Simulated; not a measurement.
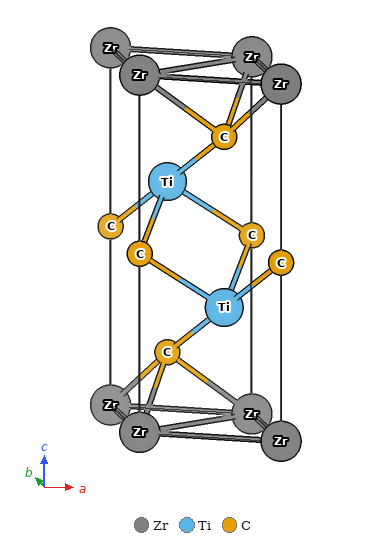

The crystal in a ball-and-stick representation, seen slightly off an axis. Thin lines show the conventional unit cell, with boundary atoms drawn in all their periodic places. Cell: a = 3.16 Å, b = 3.16 Å, c = 7.71 Å, α = 90.00°, β = 90.00°, γ = 120.00°.

Origin of the cell: a structure type filled with these elements by a generator (whether the compound takes this form wasn't checked). Earlier steps of the study may have refined or changed the cell and positions. It went into a calculation with the program.

Question: Give a description of the structure.

Answer: The solid is ZrTi$_{2}$C$_{3}$. Symmetry: P-3m1 (No. 164), primitive hexagonal lattice. The cell has 6 atoms, namely 1 Zr, 2 Ti, 3 C. The numbers of neighbours within bonding distance are Zr 12, Ti 6 and C 6. Not all metal-metal contacts are counted.

Calculation details: unnamed code, DFT r2SCAN, scalar-relativistic, plane waves, PAW; wavefunction cutoff 500 eV, a 12×12×6 grid in reciprocal space, Gaussian smearing of 0.1 eV, no spin polarisation.

Question: Is it conducting or gapped at this level?

Answer: A metal: bands cross the Fermi level.

Question: What charge does Bader's analysis assign to each element?

Answer: Zr +1.96 e; Ti +1.80 e; C -1.88 to -1.80 e.

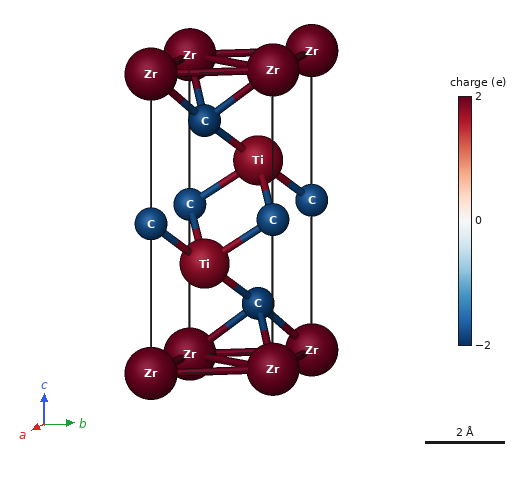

The atoms coloured by those charges. The run's cell of 6 atoms is drawn.

Question: Has the structure come to rest?

Answer: No. The largest force is 0.03 eV/Å. The pressure is -0.5 GPa, so the cell would contract.

The r2SCAN single point behind this (6 atoms in its input) took 88 s (wall time) on one thread of Arm Neoverse V2, with a peak memory of 0.73 GiB. Command: `dft run input.yaml --threads 1 --pin off --max-ram 2560MiB --backend cpu --events-out ev --progress --plain --runs-dir out`. The host was shared, so the time is rough. The program was a development build.
